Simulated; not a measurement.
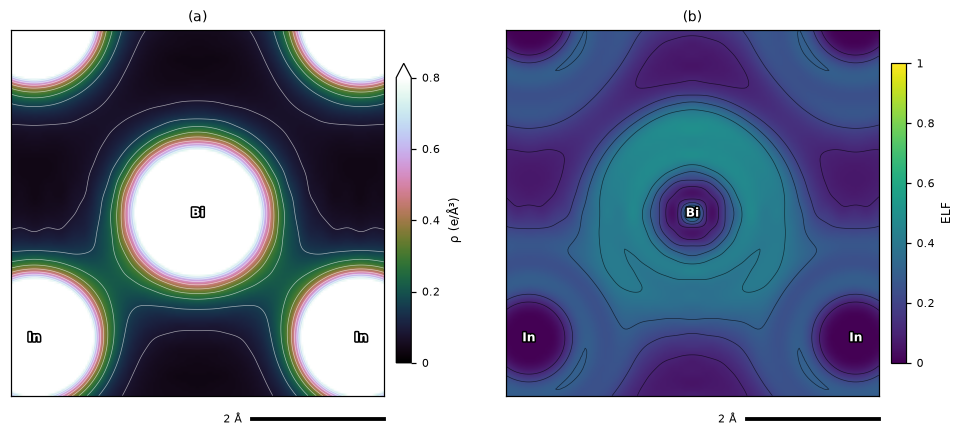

InBi. (a) valence charge density (pseudo); (b) electron localisation function on the (100) plane of the conventional cell.

Space group P4/nmm; computed pressure about −2 GPa in this cell.

The calculation used Kohn-Sham DFT of a periodic cell, LDA, built-in PAW.

In a PAW calculation such maps are meaningful between the atoms, not at the nuclei.

Input file:

```
crystal:
  lattice:
    - [4.9589, 0.0, 0.0]
    - [0.0, 4.9589, 0.0]
    - [0.0, 0.0, 4.8396]
  atoms:
    - { symbol: Bi, position: [0.5, 0.0, 0.6082] }
    - { symbol: Bi, position: [0.0, 0.5, 0.3918] }
    - { symbol: In, position: [0.5, 0.5, 0.0] }
    - { symbol: In, position: [0.0, 0.0, 0.0] }
hamiltonian:
  xc: lda
  pseudopotentials: { kind: paw }
kpoints:
  mp_grid: { grid: [3, 3, 3] }
  band_path:
    path:
      - [[0.0, 0.0, 0.0], [0.0, 0.5, 0.0], [0.5, 0.5, 0.0], [0.0, 0.0, 0.0], [0.0, 0.0, 0.5], [0.0, 0.5, 0.5], [0.5, 0.5, 0.5], [0.0, 0.0, 0.5]]
      - [[0.0, 0.5, 0.0], [0.0, 0.5, 0.5]]
      - [[0.5, 0.5, 0.0], [0.5, 0.5, 0.5]]
    npoints: 14
scf:
  occupations: { method: fermi_dirac, width: 0.05 }
  n_extra_bands: 10
output:
  forces: true
  stress: true
  eigenvalues: true
  fatbands: true
  write_density: true
  write_potential: true
  elf: true
  volumetric_format: npy
```

Run with:

```sh
dft run input.yaml --threads 2 --pin off --max-ram 5632MiB --backend cpu --events-out ev --progress --plain --runs-dir out
```

Below, planes, directions and counts refer to the conventional cell (a = 4.96 Å, b = 4.96 Å, c = 4.84 Å, α = 90.00°, β = 90.00°, γ = 90.00°).

> Describe what can be read from this map.

The plane passes through Bi and In nuclei. In–Bi (3.12 Å): the density is about 0.22 e/Å³ at the midpoint; the ELF is about 0.40 at the midpoint; no shared electron pair shows on this line. Between the atoms the lowest density in this plane is 0.04 e/Å³. The features right at Bi lie inside the PAW spheres, where the map follows smoothed inner orbitals and isn't to be read closely.

> Does the calculation make it a metal, or give it a gap?

It is gapless in this calculation (a metal or semimetal).

Timing: the LDA band structure behind this (4 atoms in its input) took 3.7 s of wall time on 2 threads of AMD EPYC 9R45 (Zen 5), with a peak memory of 0.59 GiB. The host was shared, and the program was a development build.
